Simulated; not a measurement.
# GaH4NS2: a spread of methods and bases

Aim: run GaH4NS2 under a spread of inputs, and see what each costs and gives.

The runs use an electronic-structure code, Gaussian basis; the settings change from run to run.

### Step 1. The molecule

The geometry comes from an earlier relaxation with PBE0-D4 in a triple-zeta def2 set; it is a stationary point, not always the lowest conformer.

8 atoms, charge 0, spin multiplicity 1.

Atoms are counted from 1 here; the program's logs count them from 0.

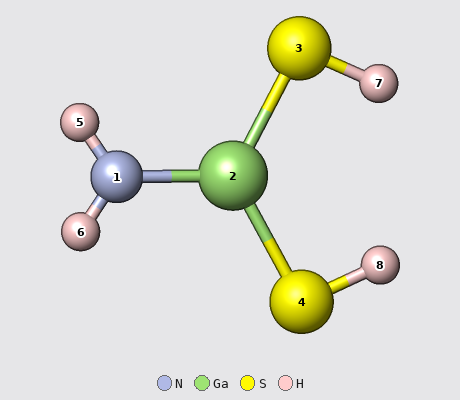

The structure; nitrogen light blue, gallium green, sulfur yellow, hydrogen pink; atoms are numbered from 1 in the order of the file.

### Step 2. rPW86-PBE/cc-pVTZ-DK

Options: charge +1, multiplicity 2, atoms shaken by 0.03 Å, a grid of angular degree 23, D3(BJ) dispersion, relativity set to none, high accuracy.

Contents of in.yaml:

```yaml
crystal:
  periodic: [false, false, false]
  atoms:
    - {symbol: N, position_ang: [-0.616016, 1.549744, -0.598731]}
    - {symbol: Ga, position_ang: [-0.048966, 0.022709, 0.009572]}
    - {symbol: S, position_ang: [2.084704, -0.108920, 0.622433]}
    - {symbol: S, position_ang: [-1.456592, -1.681089, 0.126691]}
    - {symbol: H, position_ang: [-0.009403, 2.330130, -0.792809]}
    - {symbol: H, position_ang: [-1.544850, 1.662642, -0.968360]}
    - {symbol: H, position_ang: [2.032930, -1.415864, 0.999719]}
    - {symbol: H, position_ang: [-0.493940, -2.516242, 0.641231]}
basis:
  gaussian: {orbitals: cc-pVTZ-DK, final_grid: {core_spheres: 8, valence_spheres: 7, degree: 23}}
total_charge: 1
magnetization: {spin_polarized: true, initial_magnetization: 1}
hamiltonian: {xc: {name: rPW86-PBE}, dispersion: d3bj, pseudopotentials: {relativity: none}}
accuracy: high
output: {forces: true}
```

On the command line:

```bash
> dft run in.yaml --threads 2 --pin off --events-out ev --progress --plain --max-ram 32768MiB --backend cpu
```

The log of the run (excerpt; [...] marks lines left out):

```text
Functional definition: rPW86-PBE
  name "rPW86-PBE"
  cite "Murray, Lee & Langreth, J. Chem. Theory Comput. 5, 2754 (2009) doi:10.1021/ct900365q"
  cite "Perdew, Burke & Ernzerhof, Phys. Rev. Lett. 77, 3865 (1996) doi:10.1103/PhysRevLett.77.3865"
  parent pbe
[...]
3384 factors; integrals over basis functions are off by at most 6.6e-9 eV
[...]
mean field -75335.41905982 eV, -2768.5255862675 hartree, gradient 5.4e-8 eV, S^2 0.754694; 5 other end points of the search recorded, 0 dependent functions left out
[...]
reference -75335.41907114 eV, -2768.5255866835 hartree; 37, 36 occupied and 160, 161 virtual orbitals, 3384 factors
WARN: the results are in doubt because the basis set is contracted for relativity, which is off
Total energy: -75335.61429910 eV, -2768.5327611784 hartree
Atom 0 at    -0.616016     1.549744    -0.598731 Å, force    -0.587484     1.912019    -1.010851 eV/Å
Atom 1 at    -0.048966     0.022709     0.009572 Å, force     1.198217    -3.228670     1.365416 eV/Å
Atom 2 at     2.084704    -0.108920     0.622433 Å, force    -0.256951     0.046224    -0.051050 eV/Å
Atom 3 at    -1.456592    -1.681089     0.126691 Å, force     0.420545     0.006809     0.149143 eV/Å
Atom 4 at    -0.009403     2.330130    -0.792809 Å, force    -0.005948     0.520156    -0.069297 eV/Å
Atom 5 at    -1.544850     1.662642    -0.968360 Å, force    -0.419619     0.407577    -0.155675 eV/Å
Atom 6 at     2.032930    -1.415864     0.999719 Å, force    -0.038745     0.116707    -0.061615 eV/Å
Atom 7 at    -0.493940    -2.516242     0.641231 Å, force    -0.310014     0.219178    -0.166071 eV/Å
Dipole moment:    -0.062172     0.213909    -0.128026 e Å
In doubt: the basis set is contracted for relativity, which is off
```

Run time: 67 s. Hardware: 2 threads, shared host; peak memory 0.99 GiB.

Largest force 3.705 eV/Å, ⟨S²⟩ 0.755. The log holds a warning on this run.

### Step 3. BLYP/aug-cc-pVDZ

Set apart from the defaults: charge -1, multiplicity 2, D4 dispersion.

Contents of in.yaml:

```yaml
crystal:
  periodic: [false, false, false]
  atoms:
    - {symbol: N, position_ang: [-0.636504, 1.601437, -0.588759]}
    - {symbol: Ga, position_ang: [-0.007407, 0.014957, 0.005043]}
    - {symbol: S, position_ang: [2.100139, -0.105318, 0.625954]}
    - {symbol: S, position_ang: [-1.404267, -1.680616, 0.129846]}
    - {symbol: H, position_ang: [-0.038447, 2.385274, -0.784639]}
    - {symbol: H, position_ang: [-1.548216, 1.706249, -0.998950]}
    - {symbol: H, position_ang: [2.022319, -1.396187, 0.984901]}
    - {symbol: H, position_ang: [-0.487607, -2.525795, 0.626604]}
basis:
  gaussian: {orbitals: aug-cc-pVDZ}
total_charge: -1
magnetization: {spin_polarized: true, initial_magnetization: 1}
hamiltonian: {xc: {name: BLYP}, dispersion: d4}
```

Same command.

The log of the run:

```text
Functional definition: BLYP
  name "BLYP"
  cite "Becke, Phys. Rev. A 38, 3098 (1988) doi:10.1103/PhysRevA.38.3098"
  cite "Lee, Yang & Parr, Phys. Rev. B 37, 785 (1988) doi:10.1103/PhysRevB.37.785"
  parameter beta = 0.0042
  parameter a = 0.04918
  parameter b = 0.132
  parameter c = 0.2533
  parameter d = 0.349
  exchange = b88_x(beta = beta)
  correlation = lyp_c(a = a, b = b, c = c, d = d)
1604 factors; their error is unknown
mean field evaluation 1: about -75598.5097 eV, gradient 4.5e1 eV
mean field evaluation 2: about -75540.6852 eV, gradient 9.6e1 eV
mean field evaluation 4: about -75605.8272 eV, gradient 1.3e1 eV
mean field evaluation 8: about -75607.2480 eV, gradient 3.2e-1 eV
mean field evaluation 16: about -75607.2341 eV, gradient 2.4e-3 eV
mean field evaluation 32: about -75606.0472 eV, gradient 2.4e0 eV
mean field -75607.23413745 eV, -2778.5146061274 hartree, gradient 1.2e-5 eV, S^2 0.750163; 8 other end points of the search recorded, 0 dependent functions left out
reference -75607.23440823 eV, -2778.5146160782 hartree; 38, 37 occupied and 111, 112 virtual orbitals, 1604 factors
Total energy: -75607.73216967 eV, -2778.5329084739 hartree
```

Run time: 25 s. Hardware: 2 threads, shared host; peak memory 0.53 GiB.

⟨S²⟩ 0.750.

### Step 4. BCCD(T)/STO-3G

Options: multiplicity 3.

in.yaml, as its differences from that of step 3:

```diff
@@ -12,5 +12,5 @@
 basis:
-  gaussian: {orbitals: aug-cc-pVDZ}
-total_charge: -1
-magnetization: {spin_polarized: true, initial_magnetization: 1}
-hamiltonian: {xc: {name: BLYP}, dispersion: d4}
+  gaussian: {orbitals: STO-3G}
+magnetization: {spin_polarized: true, initial_magnetization: 2}
+hamiltonian: {xc: {name: HF}}
+correlation: {method: bccd_t}
```

Launched as before.

The log of the run (excerpt; [...] marks lines left out):

```text
Functional definition: HF
  name "HF"
  cite "Fock, Z. Phys. 61, 126 (1930) doi:10.1007/BF01340294"
  parent pbe
[...]
500 factors; integrals over basis functions are off by at most 3.3e-5 eV
[...]
mean field -74652.15991829 eV, -2743.4162759456 hartree, gradient 2.8e-6 eV, S^2 2.017189; 16 other end points of the search recorded, 0 dependent functions left out
determinant -74652.15991829 eV, -2743.4162759456 hartree, with singles and doubles -74656.37565230 eV, -2743.5712013130 hartree
determinant -74652.09859776 eV, -2743.4140224577 hartree, with singles and doubles -74656.30034250 eV, -2743.5684337289 hartree
determinant -74652.08659781 eV, -2743.4135814680 hartree, with singles and doubles -74656.29764985 eV, -2743.5683347761 hartree
determinant -74651.97405435 eV, -2743.4094455720 hartree, with singles and doubles -74656.16214607 eV, -2743.5633551038 hartree
[...]
determinant -74652.09859776 eV, -2743.4140224577 hartree, with singles and doubles -74656.30124029 eV, -2743.5684667220 hartree
determinant -74652.08659781 eV, -2743.4135814680 hartree, with singles and doubles -74656.30002114 eV, -2743.5684219193 hartree
determinant -74651.97405435 eV, -2743.4094455720 hartree, with singles and doubles -74656.16435454 eV, -2743.5634362637 hartree
20 core orbitals not correlated: weight in the atoms' cores, before any rotation towards them, 0.999 or more for the frozen orbitals, at most 0.000 for the correlated occupied ones
reference -74652.15991829 eV, -2743.4162759456 hartree; 18, 16 occupied and 7, 9 virtual orbitals, 500 factors
second order -3.14097017 eV of doubles, -0.00000000 eV of singles
cycle   1  -4.21354899 eV  change    7.2e-3 eV  update   8.4e-3
[...]
cycle   7  -4.20728162 eV  change   -8.5e-6 eV  update   2.8e-5
perturbative correction -0.07277988 eV, -0.0026746114 hartree
Total energy: -74656.43997979 eV, -2743.5735653046 hartree
```

Wall time 47 s (2 threads, shared host); peak memory 0.47 GiB.

⟨S²⟩ 2.017.

### Step 5. B97M-V/cc-pVTZ-DK

Set apart from the defaults: atoms shaken by 0.15 Å.

Contents of in.yaml:

```yaml
crystal:
  periodic: [false, false, false]
  atoms:
    - {symbol: N, position_ang: [-0.552266, 1.650595, -0.433730]}
    - {symbol: Ga, position_ang: [-0.100256, -0.049706, -0.069447]}
    - {symbol: S, position_ang: [2.052394, -0.360710, 0.628450]}
    - {symbol: S, position_ang: [-1.144471, -1.657084, -0.033879]}
    - {symbol: H, position_ang: [-0.142628, 2.159827, -0.820822]}
    - {symbol: H, position_ang: [-1.589731, 1.779962, -0.675702]}
    - {symbol: H, position_ang: [2.270914, -1.387734, 0.837571]}
    - {symbol: H, position_ang: [-0.382910, -2.366651, 0.765745]}
basis:
  gaussian: {orbitals: cc-pVTZ-DK}
hamiltonian: {xc: {name: B97M-V}}
output: {forces: true}
```

The command is unchanged.

The log of the run (excerpt; [...] marks lines left out):

```text
Functional definition: B97M-V
  name "B97M-V"
  cite "Mardirossian & Head-Gordon, J. Chem. Phys. 142, 074111 (2015) doi:10.1063/1.4907719"
  cite "Becke, J. Chem. Phys. 107, 8554 (1997) doi:10.1063/1.475007"
  cite "Vydrov & Van Voorhis, J. Chem. Phys. 133, 244103 (2010) doi:10.1063/1.3521275"
  # Of w^i u^j: cxij and so on, Table III.
[...]
  gx(w, u) = cx00 + cx01*u + cx02*u^2 + (cx10 + cx11*u)*w
  gss(w, u) = css00 + css02*u^2 + css10*w + (css32*w^3 + css42*w^4)*u^2
  gos(w, u) = cos00 + cos01*u + cos03*u^3 + cos10*w + cos32*w^3*u^2
[...]
      + integral(e_c_pw_mod_opposite_spin*gos(b97_w_opposite, b97_u_opposite)) + vv10(b, c)
1328 factors; their error is unknown
[...]
mean field -76161.87150061 eV, -2798.8971532767 hartree, gradient 3.7e-5 eV, S^2 0.000000; 0 other end points of the search recorded, 0 dependent functions left out
[...]
reference -76161.87155800 eV, -2798.8971553858 hartree; 37, 37 occupied and 160, 160 virtual orbitals, 1328 factors
Total energy: -76161.87155800 eV, -2798.8971553858 hartree
Relativity: scalar
Atom 0 at    -0.552266     1.650595    -0.433730 Å, force   -17.237426   -17.456128    12.656684 eV/Å
Atom 1 at    -0.100256    -0.049706    -0.069447 Å, force     4.853114     4.699163     0.426023 eV/Å
Atom 2 at     2.052394    -0.360710     0.628450 Å, force    -2.816428    15.628195    -3.002425 eV/Å
Atom 3 at    -1.144471    -1.657084    -0.033879 Å, force    -4.801410    -5.207917    -0.455384 eV/Å
Atom 4 at    -0.142628     2.159827    -0.820822 Å, force    14.667508    17.710755   -13.338721 eV/Å
Atom 5 at    -1.589731     1.779962    -0.675702 Å, force     2.454186    -0.328790     0.626518 eV/Å
Atom 6 at     2.270914    -1.387734     0.837571 Å, force     2.326008   -14.762044     2.696607 eV/Å
Atom 7 at    -0.382910    -2.366651     0.765745 Å, force     0.554447    -0.283233     0.390699 eV/Å
Dipole moment:    -0.392351    -0.063577    -0.183951 e Å
```

Run time: 28 s. Hardware: 2 threads, shared host; peak memory 0.47 GiB.

Largest force 27.605 eV/Å, dipole 2.10 D.

[end of part 1 of 2]
